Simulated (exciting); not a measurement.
# Electron–core-hole interaction in the Lu L₃ spectrum of RbLuS2

Aim: the Lu L₃ absorption edge of RbLuS2 with the electron–hole interaction treated explicitly, and what each term of the kernel does.

Calculated with exciting sodium; X-ray absorption, core-level Bethe-Salpeter equation, exchange and statically screened direct term, Tamm-Dancoff, all-electron LAPW+lo LDA.

### Step 1. The starting structure

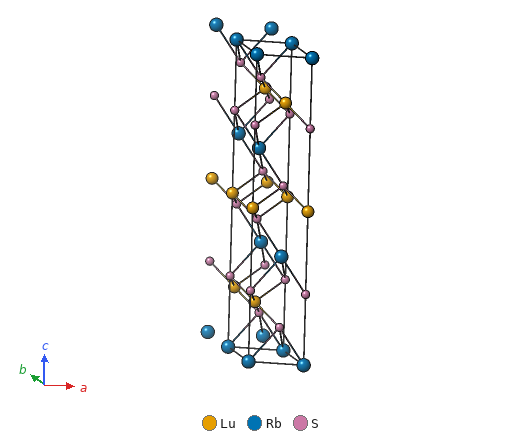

The starting structure, seen slightly off an axis (lutetium orange, rubidium blue, sulfur pink). 1×2×1 cells are drawn. This picture shows the conventional cell, with its axes. Bonds to atoms that aren't drawn are left out. Some periodic images of atoms are drawn too.

Coordinates:

```
Lu Rb S
1.0
     1.99550    1.15210    7.61267
    -1.99550    1.15210    7.61267
     0.00000   -2.30420    7.61267
Lu Rb S
1 1 2
Direct
  0.50000 0.50000 0.50000
  0.00000 0.00000 0.00000
  0.76970 0.76970 0.76970
  0.23030 0.23030 0.23030
```

Differences between curves are given as r.m.s. difference over r.m.s. height.

### Step 2. The self-consistent potential

The species files are the program's own, with muffin-tin radii set in the input.

Contents of input.xml:

```
<input>
  <title>RbLuS2</title>
  <structure speciespath="." autormt="false" epslat="1.0e-5">
    <crystal>
      <basevect>3.7709484810 2.1771581207 14.3858550755</basevect>
      <basevect>-3.7709484810 2.1771581207 14.3858550755</basevect>
      <basevect>0.0000000000 -4.3543162411 14.3858550755</basevect>
    </crystal>
    <species speciesfile="Lu.xml" rmt="2.300">
      <atom coord="0.5000000000 0.5000000000 0.5000000000"/>
    </species>
    <species speciesfile="Rb.xml" rmt="2.464">
      <atom coord="0.0000000000 0.0000000000 0.0000000000"/>
    </species>
    <species speciesfile="S.xml" rmt="2.300">
      <atom coord="0.7697000000 0.7697000000 0.7697000000"/>
      <atom coord="0.2303000000 0.2303000000 0.2303000000"/>
    </species>
  </structure>
  <groundstate do="fromscratch" xctype="LDA_PW" ngridk="3 3 3" rgkmax="7" gmaxvr="14" nempty="8" swidth="0.001" maxscl="100" epsengy="1e-5"/>
</input>
```

The run is started by

```
$ OMP_NUM_THREADS=1 mpirun -n 4 exciting
```

Numbers of over 12 decimals in the logs are rounded to 6 here.

Output:

```text
EXCITING SODIUM started
********************************************************************************
* Ground-state run starting from atomic densities                              *
********************************************************************************
+ Starting initialization                                                      +
[... lattice and species ...]
 Spin treatment                             :    spin-unpolarised
 Number of Bravais lattice symmetries       :      12
[...]
+ Self-consistent loop stopped                                                 +
 STATE.OUT is written
********************************************************************************
* Groundstate module stopped                                                   *
********************************************************************************
 Total time spent (seconds)                 :        42.12
- CAUTION! Warnings have been written in file WARNING.OUT !                    -
| EXCITING SODIUM stopped                                                      =
[key lines of the parts left out:]
Total energy                               :    -18346.50652021
Fermi energy                               :         0.17132181
```

It took 44 s on 4 MPI ranks of Arm Neoverse V1, shared host.

The warnings file holds hints only, no warning.

The mesh shows a gap of 2.31 eV. Core levels (Dirac, from the valence top):

```tsv
atom	level	energy (eV)
Lu	3s1/2	-2426.8
Lu	3p1/2	-2211.4
Lu	3p3/2	-1973.3
Lu	3d3/2	-1606.8
Lu	3d5/2	-1554.7
Lu	4s1/2	-477.6
Lu	4p1/2	-390.0
Lu	4p3/2	-335.6
Lu	4d3/2	-191.3
Lu	4d5/2	-181.4
```

### Step 3. A richer basis for the empty states

Each species file gets more local orbitals, built from u and its energy derivative at 0.15 Ha and u at 0.9 Ha.

input.xml is that of step 2.

Contents of SPECIES.xml, added lines:

```
<lo l="L">  <!-- L = 0, 1, 2, and 3 from Cs on -->
  <wf matchingOrder="0" trialEnergy="0.1500" searchE="false"/>
  <wf matchingOrder="1" trialEnergy="0.1500" searchE="false"/>
  <wf matchingOrder="0" trialEnergy="0.9000" searchE="false"/>
</lo>
```

The run is started by

```
$ OMP_NUM_THREADS=1 mpirun -n 4 exciting
```

Output:

```text
EXCITING SODIUM started
********************************************************************************
* Ground-state run starting from atomic densities                              *
********************************************************************************
+ Starting initialization                                                      +
[... lattice and species ...]
 Spin treatment                             :    spin-unpolarised
 Number of Bravais lattice symmetries       :      12
[...]
+ Self-consistent loop stopped                                                 +
 STATE.OUT is written
********************************************************************************
* Groundstate module stopped                                                   *
********************************************************************************
 Total time spent (seconds)                 :        43.56
- CAUTION! Warnings have been written in file WARNING.OUT !                    -
| EXCITING SODIUM stopped                                                      =
[key lines of the parts left out:]
Total energy                               :    -18346.50721389
Fermi energy                               :         0.17150606
```

Run time: 45 s. Hardware: 4 MPI ranks.

Against the first ground state the total energy moves by -5 meV an atom and the gap by 0.00 eV.

### Step 4. Screening, kernels and BSE for Lu atom 1

The absorber has 6 S at 2.72 Å (octahedral, site symmetry -3m).

Changes to input.xml since step 3:

```diff
@@ -19,3 +19,19 @@
   </structure>
-  <groundstate do="fromscratch" xctype="LDA_PW" ngridk="3 3 3" rgkmax="7" gmaxvr="14" nempty="8" swidth="0.001" maxscl="100" epsengy="1e-5"/>
+  <groundstate do="skip" xctype="LDA_PW" ngridk="3 3 3" rgkmax="7" gmaxvr="14" nempty="8" swidth="0.001" maxscl="100" epsengy="1e-5"/>
+  <xs xstype="BSE" ngridk="3 3 3" ngridq="3 3 3" vkloff="0.097 0.273 0.493" rgkmax="7" nempty="50" gqmax="3" lmaxapwwf="5" lmaxemat="3" broad="0.08599" tevout="true">
+    <energywindow intv="335.133 336.750" points="439"/>
+    <screening screentype="full" nempty="77"/>
+    <BSE xas="true" xasspecies="1" xasatom="1" xasedge="L3" bsetype="singlet" nstlxas="1 46"/>
+    <qpointset>
+      <qpoint>0 0 0</qpoint>
+    </qpointset>
+    <plan>
+      <doonly task="xsgeneigvec"/>
+      <doonly task="writepmatxs"/>
+      <doonly task="scrgeneigvec"/>
+      <doonly task="scrwritepmat"/>
+      <doonly task="screen"/>
+      <doonly task="scrcoulint"/>
+    </plan>
+  </xs>
 </input>
```

Contents of input.xml for the exchange start (cutoff and plan only):

```
  gqmax="2"
  <plan>
    <doonly task="exccoulint"/>
  </plan>
```

Contents of input.xml for the last start (plan only):

```
  <plan>
    <doonly task="bse"/>
  </plan>
```

The run is started by

```
$ OMP_NUM_THREADS=1 mpirun -n 4 exciting
$ OMP_NUM_THREADS=1 mpirun -n 4 exciting
$ OMP_NUM_THREADS=4 exciting
```

Output:

```text
| EXCITING SODIUM started for task xsgeneigvec ( 301)                          =
One-shot GS runs for BSE calculations
One-shot GS runs for k+qmt/2 grids
Info(xsgeneigvec): Generating eigenvectors for Q-point      1
Info(xsgeneigvec): Generation of eigenvectors finished
| EXCITING SODIUM started for task writepmatxs ( 320)                          =
Info(writepmatxs): Momentum matrix elements finished
| EXCITING SODIUM started for task scrgeneigvec ( 401)                         =
One-shot GS runs for BSE calculations
One-shot GS runs for k+qmt/2 grids
[...]
Info(setup_bse_block): Setting up RR part of hamiltonian
Info(setup_bse_block): Singlet spin state
Info(bse): Diagonalizing RR Hamiltonian (TDA)
Info(bse): Invoking Lapack routine ZHEEVR
      4968 eigen solutions found in the interval:
         i1=       1 i2=    4968
Info(bse): Writing excition energies and oscillator strengths to text file.
Info(makespectrum_dist): Making spectrum using formula for coupling with time reversed AR basis.
Info(makespectrum_dist): Using formalism for vanishing momentum transfer.
Info(writederived): Writing quantities derived from the macroscopic dielectric function.
Info(bselauncher): Spectrum finished for iqmt=  1
Info(bselauncher): All done for BSE type singlet
```

Wall time 24 min (4 MPI ranks).

Wall time by task: xsgeneigvec 12 s, writepmatxs 9.8 s, scrgeneigvec 5.8 s, scrwritepmat 4.4 s, screen 3.2 min, scrcoulint 6.4 min, exccoulint 12 min, bse 59 s.

The Lu L₃ spectrum of Lu atom 1 (energy from the Kohn–Sham onset, core level to the lowest empty state found on the meshes used, 9131.33 eV; the shifted mesh sets it, since it comes nearer the band minimum than the ground-state mesh; Im ε scaled to the maximum of the singlet run; cut below the end of the band set):

```tsv
E (eV)	Im ε
-11.0	0.06
-10.0	0.07
-9.0	0.09
-8.0	0.11
-7.0	0.14
-6.0	0.19
-5.0	0.26
-4.0	0.37
-3.0	0.54
-2.0	0.77
-1.0	0.94
0.0	1.00
1.0	0.95
2.0	0.81
3.0	0.65
4.0	0.52
5.0	0.45
6.0	0.41
7.0	0.39
8.0	0.38
9.0	0.36
10.0	0.33
11.0	0.31
12.0	0.29
13.0	0.27
14.0	0.27
15.0	0.27
16.0	0.26
17.0	0.24
18.0	0.23
19.0	0.22
20.0	0.21
21.0	0.19
```

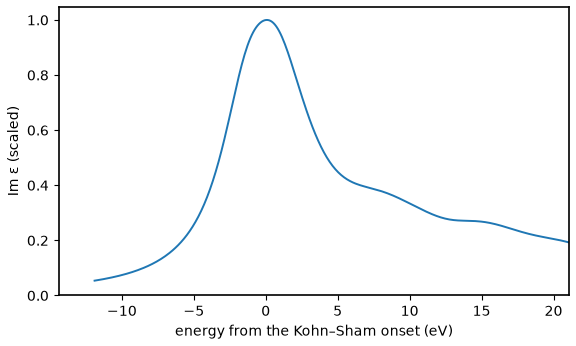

The Lu L₃ edge of Lu atom 1.

Maxima (height): 0.0 eV (1.00).

The Hamiltonian has 4968 rows. The lowest groups of eigenvalues and the brightest ones, on the scale above. Core spinors bring spin-forbidden partners, so dark means forbidden by spin or by symmetry, and the shifted mesh splits states that symmetry would keep together:

```tsv
energy (eV)	states within 10 meV	relative strength
-1.425	4	0.90
-1.368	4	0.89
-1.235	4	1.00
-0.443	4	0.12
-0.371	4	0.12
-0.081	8	0.0035
0.408	8	0.38
0.794	4	0.27
0.872	4	0.29
0.991	6	0.27
```

### Step 5. Independent particles

Changes to input.xml since step 4:

```diff
@@ -23,3 +23,3 @@
     <screening screentype="full" nempty="77"/>
-    <BSE xas="true" xasspecies="1" xasatom="1" xasedge="L3" bsetype="singlet" nstlxas="1 46"/>
+    <BSE xas="true" xasspecies="1" xasatom="1" xasedge="L3" bsetype="IP" nstlxas="1 46"/>
     <qpointset>
@@ -28,8 +28,3 @@
     <plan>
-      <doonly task="xsgeneigvec"/>
-      <doonly task="writepmatxs"/>
-      <doonly task="scrgeneigvec"/>
-      <doonly task="scrwritepmat"/>
-      <doonly task="screen"/>
-      <doonly task="scrcoulint"/>
+      <doonly task="bse"/>
     </plan>
```

The run is started by

```
$ OMP_NUM_THREADS=4 exciting
```

Output:

```text
| EXCITING SODIUM started for task bse ( 445)                                  =
Info(bselauncher): Init time:    1.798050
Info(bselauncher): Setting up and diagonalizing BSE Hamiltonian.
Info(bselauncher): Using momentum transfer vectors from list :   1 to  1
Info(bselauncher): Distributing qmt-points over   1 processes.
Info(bselauncher): BSE type: IP
Info(bselauncher): Momentum transfer list index: iqmt=  1
Info(bselauncher): Momentum transfer: vqmtl=   0.000   0.000   0.000
Info(bse): Inspecting occupations...
Info(setranges_modxs): Number of non-reduced k-points:       27
[...]
highest unoccupied state:  69
  Opening gap with a scissor of:      0.000/H      0.000/eV
Info(select_transitions): Number of participating transitions:    4968
Info(bse): Selecting transitions...
Info(bse):bsegap (eV):  9131.327674
Info(bse): IP requested, nothing much to do
Info(bse): Writing excition energies and oscillator strengths to text file.
Info(makespectrum_dist): Making spectrum using formula for coupling with time reversed AR basis.
Info(makespectrum_dist): Using formalism for vanishing momentum transfer.
Info(writederived): Writing quantities derived from the macroscopic dielectric function.
Info(bselauncher): Spectrum finished for iqmt=  1
Info(bselauncher): All done for BSE type IP
```

It took 3 s on 4 threads.

Maxima (height): 3.6 eV (0.83). Against the singlet run the r.m.s. difference is 54 %. Moving the earlier curve by +3.8 eV leaves 15 %. The highest maximum lies at 3.6 eV (0.83), against 0.0 eV (1.00).

### Step 6. Exchange alone

Changes to input.xml since step 5:

```diff
@@ -23,3 +23,3 @@
     <screening screentype="full" nempty="77"/>
-    <BSE xas="true" xasspecies="1" xasatom="1" xasedge="L3" bsetype="IP" nstlxas="1 46"/>
+    <BSE xas="true" xasspecies="1" xasatom="1" xasedge="L3" bsetype="RPA" nstlxas="1 46"/>
     <qpointset>
```

The run is started by

```
$ OMP_NUM_THREADS=4 exciting
```

Output:

```text
| EXCITING SODIUM started for task bse ( 445)                                  =
Info(bselauncher): Init time:    1.799034
Info(bselauncher): Setting up and diagonalizing BSE Hamiltonian.
Info(bselauncher): Using momentum transfer vectors from list :   1 to  1
Info(bselauncher): Distributing qmt-points over   1 processes.
Info(bselauncher): BSE type: RPA
Info(bselauncher): Momentum transfer list index: iqmt=  1
Info(bselauncher): Momentum transfer: vqmtl=   0.000   0.000   0.000
Info(bse): Inspecting occupations...
Info(setranges_modxs): Number of non-reduced k-points:       27
[...]
Info(setup_bse_block): Setting up RR part of hamiltonian
Info(setup_bse_block): Using RPA approximation
Info(bse): Diagonalizing RR Hamiltonian (TDA)
Info(bse): Invoking Lapack routine ZHEEVR
      4968 eigen solutions found in the interval:
         i1=       1 i2=    4968
Info(bse): Writing excition energies and oscillator strengths to text file.
Info(makespectrum_dist): Making spectrum using formula for coupling with time reversed AR basis.
Info(makespectrum_dist): Using formalism for vanishing momentum transfer.
Info(writederived): Writing quantities derived from the macroscopic dielectric function.
Info(bselauncher): Spectrum finished for iqmt=  1
Info(bselauncher): All done for BSE type RPA
```

It took 60 s on 4 threads.

Maxima (height): 3.6 eV (0.83). The spectrum is that of the independent-particle run within 1 %.

### Step 7. Broadening

Changed against the first singlet run: half width (eV) from 2.34 to 0.58.

Changes to input.xml since step 6:

```diff
@@ -20,6 +20,6 @@
   <groundstate do="skip" xctype="LDA_PW" ngridk="3 3 3" rgkmax="7" gmaxvr="14" nempty="8" swidth="0.001" maxscl="100" epsengy="1e-5"/>
-  <xs xstype="BSE" ngridk="3 3 3" ngridq="3 3 3" vkloff="0.097 0.273 0.493" rgkmax="7" nempty="50" gqmax="3" lmaxapwwf="5" lmaxemat="3" broad="0.08599" tevout="true">
+  <xs xstype="BSE" ngridk="3 3 3" ngridq="3 3 3" vkloff="0.097 0.273 0.493" rgkmax="7" nempty="50" gqmax="3" lmaxapwwf="5" lmaxemat="3" broad="0.02131" tevout="true">
     <energywindow intv="335.133 336.750" points="439"/>
     <screening screentype="full" nempty="77"/>
-    <BSE xas="true" xasspecies="1" xasatom="1" xasedge="L3" bsetype="RPA" nstlxas="1 46"/>
+    <BSE xas="true" xasspecies="1" xasatom="1" xasedge="L3" bsetype="singlet" nstlxas="1 46"/>
     <qpointset>
```

The run is started by

```
$ OMP_NUM_THREADS=4 exciting
```

Output:

```text
| EXCITING SODIUM started for task bse ( 445)                                  =
Info(bselauncher): Init time:    1.798828
Info(bselauncher): Setting up and diagonalizing BSE Hamiltonian.
Info(bselauncher): Using momentum transfer vectors from list :   1 to  1
Info(bselauncher): Distributing qmt-points over   1 processes.
Info(bselauncher): BSE type: singlet
Info(bselauncher): Momentum transfer list index: iqmt=  1
Info(bselauncher): Momentum transfer: vqmtl=   0.000   0.000   0.000
Info(bse): Inspecting occupations...
[...]
Info(setup_bse_block): Setting up RR part of hamiltonian
Info(setup_bse_block): Singlet spin state
Info(bse): Diagonalizing RR Hamiltonian (TDA)
Info(bse): Invoking Lapack routine ZHEEVR
      4968 eigen solutions found in the interval:
         i1=       1 i2=    4968
Info(bse): Writing excition energies and oscillator strengths to text file.
Info(makespectrum_dist): Making spectrum using formula for coupling with time reversed AR basis.
Info(makespectrum_dist): Using formalism for vanishing momentum transfer.
Info(writederived): Writing quantities derived from the macroscopic dielectric function.
Info(bselauncher): Spectrum finished for iqmt=  1
Info(bselauncher): All done for BSE type singlet
```

Run time: 62 s. Hardware: 4 threads.

Against the singlet run the r.m.s. difference is 57 %. The highest maximum lies at -1.3 eV (2.16), against 0.0 eV (1.00). Only the width of each line changes; the area stays. A table step wider than the lines misses their tops.

```tsv
E (eV)	first run	this run
-11.0	0.06	0.02
-10.0	0.07	0.02
-9.0	0.09	0.02
-8.0	0.11	0.03
-7.0	0.14	0.04
-6.0	0.19	0.05
-5.0	0.26	0.08
-4.0	0.37	0.14
-3.0	0.54	0.29
-2.0	0.77	1.00
-1.0	0.94	1.81
0.0	1.00	1.43
1.0	0.95	1.79
2.0	0.81	0.92
3.0	0.65	0.56
4.0	0.52	0.36
5.0	0.45	0.31
6.0	0.41	0.34
7.0	0.39	0.39
8.0	0.38	0.42
9.0	0.36	0.39
10.0	0.33	0.33
11.0	0.31	0.30
12.0	0.29	0.24
13.0	0.27	0.22
14.0	0.27	0.29
15.0	0.27	0.31
16.0	0.26	0.29
17.0	0.24	0.25
18.0	0.23	0.22
19.0	0.22	0.21
20.0	0.21	0.23
21.0	0.19	0.22
```

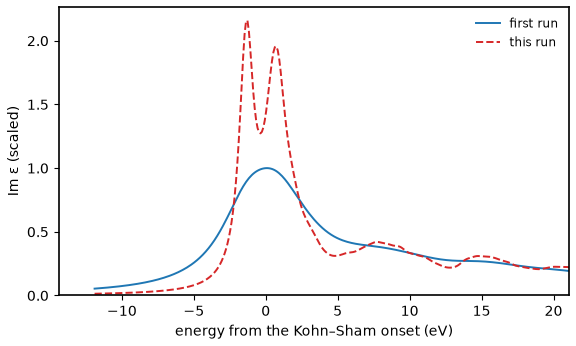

This run beside the first singlet run.

(Part 1 of 2 ends here.)

[Banner, clock and machine lines of the logs are left out without a mark of their own.]

[Logs are printed without paths, hosts, clocks, repeated set-up lines and the standing remarks that a program may print on its own settings, such as how far it seeks lower states.]

[Hosts, paths, dates, database ids (printed as entryN), source tags and the programs' standing remarks are cut or masked in the printed files.]
